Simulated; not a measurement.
Single-point calculation of CHBCl

The run: single-point calculation of CHBCl, multiplicity 2. Method and program: UKS PBE-D4/def2-TZVPP.

The geometry comes from this level: PBE0-D4/def2-TZVP.

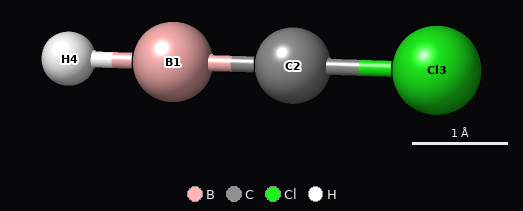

**Figure 1.** The structure as given in the input (ball-and-stick view, seen at a tilt; atoms are numbered from 1 in the order of the input). Bond lengths as drawn: B–C 1.35 Å, B–H 1.17 Å and C–Cl 1.61 Å.

Input file:
```yaml
crystal:
  periodic: [false, false, false]
  atoms:
    - {symbol: B, position_ang: [-0.262683, 0.643745, -0.361376]}
    - {symbol: C, position_ang: [0.188169, -0.461353, 0.259671]}
    - {symbol: Cl, position_ang: [0.730491, -1.788468, 1.002463]}
    - {symbol: H, position_ang: [-0.655977, 1.606076, -0.900759]}
basis:
  gaussian: {orbitals: def2-TZVPP}
magnetization: {spin_polarized: true, initial_magnetization: 1}
hamiltonian: {xc: pbe, dispersion: d4}
```

Launched with:
```bash
dft run in.yaml --threads 2 --pin off --events-out ev --progress --plain --max-ram 4352MiB
```

The program's output:
```
Functional definition: PBE
  name "PBE"
  cite "Perdew, Burke & Ernzerhof, Phys. Rev. Lett. 77, 3865 (1996) doi:10.1103/PhysRevLett.77.3865"
  parent pbe
  parameter kappa = 0.804
  parameter beta = 0.06672455060314922
  exchange = pbe_x(kappa = kappa, mu = beta*pi^2/3)
  correlation = pbe_c(beta = beta)
702 factors; their error is unknown
mean field evaluation 1: about -14228.7107 eV, gradient 4.9e1 eV
mean field evaluation 2: about -14182.4388 eV, gradient 1.0e2 eV
mean field evaluation 4: about -14240.3448 eV, gradient 1.6e1 eV
mean field evaluation 8: about -14241.9810 eV, gradient 1.2e-1 eV
mean field evaluation 16: about -14241.9686 eV, gradient 3.2e-4 eV
mean field evaluation 32: about -14241.9686 eV, gradient 3.8e-5 eV
mean field evaluation 64: about -14241.9694 eV, gradient 4.7e-3 eV
mean field evaluation 96: about -14241.9686 eV, gradient 3.1e-5 eV
mean field evaluation 128: about -14241.9686 eV, gradient 1.1e-4 eV
mean field -14241.96860227 eV, -523.3826925805 hartree, gradient 1.1e-7 eV, S^2 0.752372; 3 other end points of the search recorded, 0 dependent functions left out
reference -14241.96863843 eV, -523.3826939091 hartree; 15, 14 occupied and 103, 104 virtual orbitals, 702 factors
Total energy: -14242.03429699 eV, -523.3851068169 hartree
```

Key numbers:

- outcome: converged
- total energy: −14242.0343 eV
- mean-field energy: −14241.9686 eV
- dispersion energy: −0.0657 eV
- ⟨S²⟩: 0.752
- SCF solution under orbital rotations: stable
- hardware: 2 threads of Intel Xeon, 15 GiB of memory available, shared host
- wall time: 32 s (CPU time 62 s)
- peak memory: 0.21 GiB
